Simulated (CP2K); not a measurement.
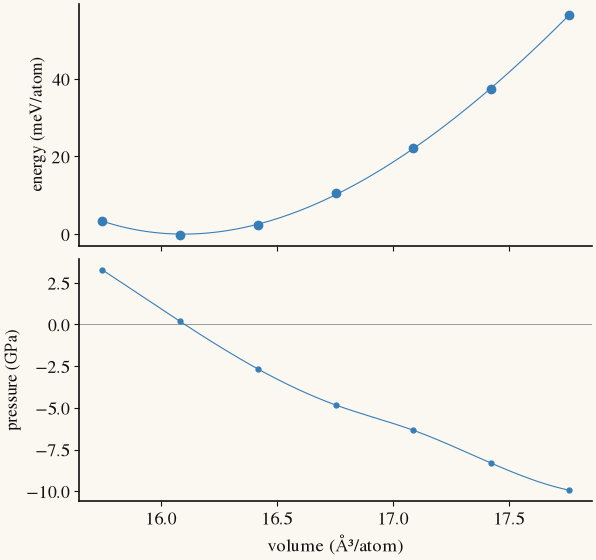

Plotted: energy and pressure against volume for AlAu, space group Pm-3m (No. 221).

Cell as given: a = 3.224 Å, b = 3.224 Å, c = 3.224 Å, α = 90.00°, β = 90.00°, γ = 90.00°; 2 atoms.

Calculation (CP2K 2026.2): DFT in Gaussian orbitals with a plane-wave density, no spin polarisation; energies at scaled volumes of the given cell, shape and fractions fixed, counted from the fit's minimum, third-order Birch-Murnaghan fit. Level: r2SCAN.

k mesh 8×8×8; occupations Fermi–Dirac; smearing width 0.01 eV; potentials GTH SCAN with UZH TZVP basis; density cutoff 9184 eV; program settings ngrids 4, basis sets Au TZVP-MOLOPT-SCAN-GTH-q11, basis sets Al TZVP-MOLOPT-SCAN-GTH-q3, cutoff ry 675 Ry, rel cutoff ry 60 Ry.

The numbers behind the figure:

| volume (Å³/atom) | energy (meV/atom) | pressure (GPa) |
| --- | --- | --- |
| 15.75 | 3.41 | 3.27 |
| 16.08 | −0.16 | 0.18 |
| 16.42 | 2.44 | −2.67 |
| 16.75 | 10.54 | −4.83 |
| 17.09 | 22.06 | −6.35 |
| 17.42 | 37.39 | −8.32 |
| 17.76 | 56.56 | −9.94 |

Note: spin-orbit coupling left out, heavy elements.

Cost: the r2SCAN equation of state behind this (2 atoms in its input) took 11 min of wall time on one thread of AMD EPYC 7R32 (Zen 2). The host was shared with other jobs.
